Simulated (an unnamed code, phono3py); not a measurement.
# KCl (Sylvite, Fm-3m): lattice thermal conductivity, part 2 of 4

How well does the lattice of KCl (Sylvite) conduct heat?

Measurements to reproduce:
- thermal conductivity 7.1 W/m/K near room temperature (given in “Combining the AFLOW GIBBS and Elastic Libraries to efficiently and robustly screen thermo-mechanical properties of solids”, 2017, arXiv:1611.05714)
- thermal conductivity 7.1 W/m/K near room temperature (given in “Predicting the lattice thermal conductivity of solids by solving the Boltzmann transport equation: AFLOW - AAPL an automated, accurate and efficient framework”, 2017, arXiv:1611.05481)

unnamed code; DFT LDA, scalar-relativistic, plane waves, PAW.

So far. Step 2 (Probe on a coarse mesh): The start is under -2.0 GPa at this level and looks like an insulator or semiconductor on this mesh.

## 4. A second relaxation

The relaxation is run once more from where the first one ended, as the script does after a large change of volume or of the gap, with mesh and occupations reviewed.

input.yaml reads:

```yaml
crystal:
  lattice:
    - [0.0, 3.0393353207, 3.0393353207]
    - [3.0393353207, 0.0, 3.0393353207]
    - [3.0393353207, 3.0393353207, 0.0]
  atoms:
    - { symbol: K, position: [0.0, 0.0, 0.0] }
    - { symbol: Cl, position: [0.5, 0.5, 0.5] }
kpoints:
  mp_grid: { grid: [6, 6, 6] }
hamiltonian:
  xc: lda
scf:
  occupations: { method: gaussian, width: 0.02 }
output:
  forces: true
  stress: true
  eigenvalues: true
  write_density: true
  write_potential: true
  elf: true
  volumetric_format: npy
relax:
  adjacent_minimum: "off"
  f_tol: 0.005
  max_steps: 80
  cell: { stress_tol: 0.05 }
```

Run with:

```console
$ dft run input.yaml --threads 4 --pin off --max-ram 16384MiB --backend cpu --events-out ev --progress --plain --runs-dir out
```

Numbers of over 12 decimals in the logs are rounded to 6 here.

The program printed:

```text
[...]
Crystal: 2 atoms, lattice volume = 56.152 Å³
Basis set: ecut = 420 eV, 1067 PW (Γ)
Bands: 12, of which v1, the nominal top of the filled ones, is band 8 counted from 1 (7 counted from 0)
Symmetry: 48 space group operations
[...]
k-points: 16 of 216
[...]
SCF iter   1: F=—  HF=-2544.300680 eV  |F-HF|=—  |Δ(HF+E_count)|=         —  Δρ=6.58e-3  dr2=2.33e-2  ethr=1.77e-3  ⟨swp⟩=6.3  Hψ=1255  notcnv=0
[...]
SCF iter   6: F=-2544.291904 eV  HF=-2544.291904 eV  |F-HF|=2.87e-10  |Δ(HF+E_count)|=   1.09e-8  Δρ=1.03e-6  dr2=4.82e-10  ethr=2.14e-10  ⟨swp⟩=4.9  Hψ=993  notcnv=0
SCF 1 converged in 6 iterations: F = -2544.291904 eV  dr2 = 4.82e-10
[...]
relax step   1: F+E_penalty+E_count = -2544.29190392 eV  Δ(F+E_penalty+E_count) = +0.000e0 eV  max|allowed force component| = 4.444e-29 eV/Å  Δτ_max = 0.0000 Å  P = -0.029 GPa  Ω = 56.152 Å³  (6 SCF iters, dr2 threshold 1.00e-7 eV, accepted)
[...]
SCF iter   4: F=-2544.291904 eV  HF=-2544.291904 eV  |F-HF|=9.09e-13  |Δ(HF+E_count)|=  9.09e-12  Δρ=8.71e-8  dr2=1.84e-12  ethr=1.00e-12  ⟨swp⟩=5.1  Hψ=760  notcnv=0
SCF 2 converged in 4 iterations: F = -2544.291904 eV  dr2 = 1.84e-12
relax step   2: F+E_penalty+E_count = -2544.29190392 eV  Δ(F+E_penalty+E_count) = -1.355e-10 eV  max|allowed force component| = 3.116e-29 eV/Å  Δτ_max = 0.0000 Å  P = -0.029 GPa  Ω = 56.152 Å³  stress off target by 2.92e-2 GPa  SCF on the basis re-selected at this cell (its energy is not comparable with the rows above)  (4 SCF iters)
basis re-selected at this cell: Δ(F+E_penalty+E_count) = -1.355e-10 eV, ΔP = +0.000 GPa vs the last step (what re-selecting the basis moved, of the pressure what is left beyond the Pulay correction that the steps carried, after the strain that the cell walked since its last selection, with what the two solves' SCF thresholds leave and, on support functions, any second-order correction that the steps lacked; it is no  [...]
SCF converged after 4 iterations
Free energy (F): -2544.291904 eV
[...]
Internal energy: -2544.291904 eV  (E = F + TS)
E sigma→0 (E₀):  -2544.291904 eV
Fermi energy:    3.887608 eV
[...]
--- Stress (GPa, compression-positive) ---
       -0.029233      -0.000000      -0.000000
        0.000000      -0.029233       0.000000
       -0.000000      -0.000000      -0.029233
  P = ⅓ Tr σ = -0.0292 GPa (-0.292 kbar)
--- Band table (eV; the first three rows and the last of 16) ---
  k-point 0: bands = [... 4 lower, -8.9809, 1.3339, 1.3339, 1.3339, 6.4412, 9.4325, 9.4325, 9.4325]
  k-point 1: bands = [... 4 lower, -8.8952, 0.9277, 1.2149, 1.2149, 7.1593, 9.2606, 9.8177, 9.8177]
  k-point 2: bands = [... 4 lower, -8.7364, 0.2780, 0.9935, 0.9935, 8.3746, 9.4992, 10.8678, 10.8678]
  k-point 15: bands = [... 4 lower, -8.9115, 0.6656, 0.7942, 0.9122, 8.2297, 10.1952, 10.5416, 11.6524]
--- Relaxed structure (1 steps of the walk, 1 accepted, 1 SCFs on fresh bases) ---
[...]
cell:  # Å, volume = 56.1521 Å³
    - [0.0, 3.0393353207, 3.0393353207]
    - [3.0393353207, 0.0, 3.0393353207]
    - [3.0393353207, 3.0393353207, 0.0]
  atoms:
    - { symbol: K, position: [0.0, 0.0, 0.0] }
    - { symbol: Cl, position: [0.500000, 0.500000, 0.500000] }
```

Elapsed: 0.69 s, on 4 threads of Arm Neoverse V1, shared host; peak memory 0.29 GiB; 1.9 s of CPU time.

Little changed from the start: no atom moved by 0.005 Å and no cell edge by 0.1 %.

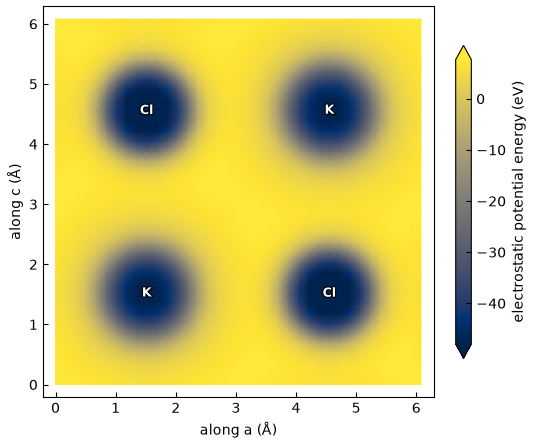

Electrostatic potential energy in the ac plane of the conventional cell at fractional y = 0.000, with atoms of K and Cl within 0.2 Å of it. With pseudopotentials it is smooth inside the atoms' cores, unlike the true potential. The map starts off the cell's origin, so that atoms lie inside it.

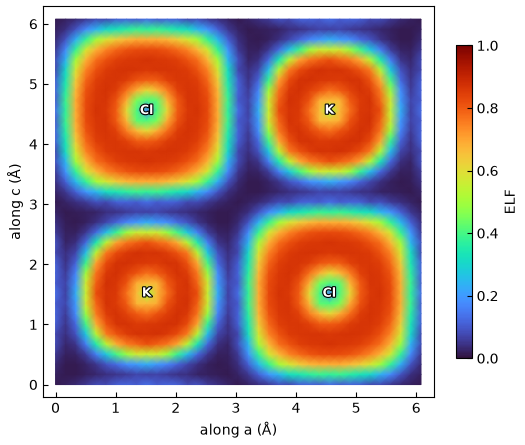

ELF in the ac plane of the conventional cell at fractional y = 0.000, with atoms of K and Cl within 0.2 Å of it. It is the smooth field of the valence electrons, not physical close to the nuclei. The map starts off the cell's origin, so that atoms lie inside it.

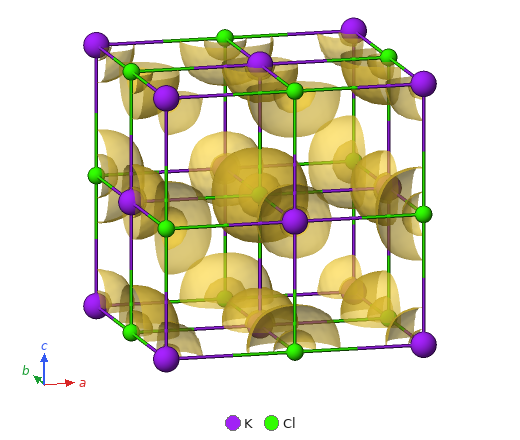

Surface of ELF = 0.79.

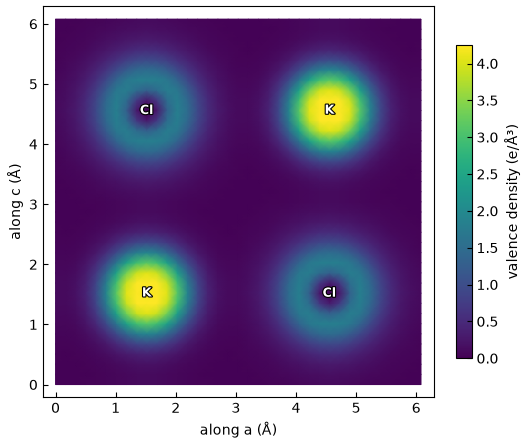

Valence density in the ac plane of the conventional cell at fractional y = 0.000, with atoms of K and Cl within 0.2 Å of it. It is the smooth field of the valence electrons, not physical close to the nuclei. The map starts off the cell's origin, so that atoms lie inside it.

## 5. Tight relaxation

The relaxation is repeated with tighter thresholds on force and stress, since phonons are sensitive to what is left; a change of mesh or smearing in the input moves the cell too.

input.yaml, the sections that differ from step 4:

```yaml
scf:
  occupations: { method: fixed }
output:
  forces: true
  stress: true
  eigenvalues: true
relax:
  adjacent_minimum: "off"
  f_tol: 0.001
  max_steps: 60
  cell: { stress_tol: 0.01 }
# crystal, kpoints, hamiltonian: as in step 4
```

The program printed:

```text
[...]
Crystal: 2 atoms, lattice volume = 56.152 Å³
Basis set: ecut = 420 eV, 1067 PW (Γ)
Bands: 12, of which v1, the nominal top of the filled ones, is band 8 counted from 1 (7 counted from 0)
Symmetry: 48 space group operations
[...]
k-points: 16 of 216
[...]
k-point 15: bands = [... 4 lower, -8.9034, 0.6715, 0.7997, 0.9183, 8.2358, 10.2038, 10.5518, 11.6622]
--- Relaxed structure (2 steps of the walk, 2 accepted, 1 SCFs on fresh bases) ---
[...]
cell:  # Å, volume = 56.1060 Å³
    - [0, 3.038503, 3.038503]
    - [3.038503, 0, 3.038503]
    - [3.038503, 3.038503, 0]
  atoms:
    - { symbol: K, position: [0, 0, 0] }
    - { symbol: Cl, position: [0.5, 0.5, 0.5] }
[key lines of the parts left out:]
SCF converged after 7 iterations
Free energy (F): -2544.291911 eV
Fermi energy:    1.340222 eV
P = ⅓ Tr σ = -0.0094 GPa (-0.094 kbar)
```

The job ended after 1.8 s (4 threads; peak memory 0.29 GiB; 4.1 s of CPU time).

Little changed from the start: no atom moved by 0.005 Å and no cell edge by 0.1 %.

Numbers from this step:

```
pressure          : -0.009398 GPa
gap on the k-mesh : 5.110 eV
volume per atom   : 28.05 Å³
```

The residual pressure is -0.0094 GPa, small enough for phonons.

(Part 2 of 4 ends here.)

[Logs are printed without paths, hosts, clocks, repeated set-up lines and the standing remarks that a program may print on its own settings, such as how far it seeks lower states.]

[Hosts, paths, dates, database ids (printed as entryN), source tags and the programs' standing remarks are cut or masked in the printed files.]

[A step with changed settings may run another functional than the one named; its input shows which.]
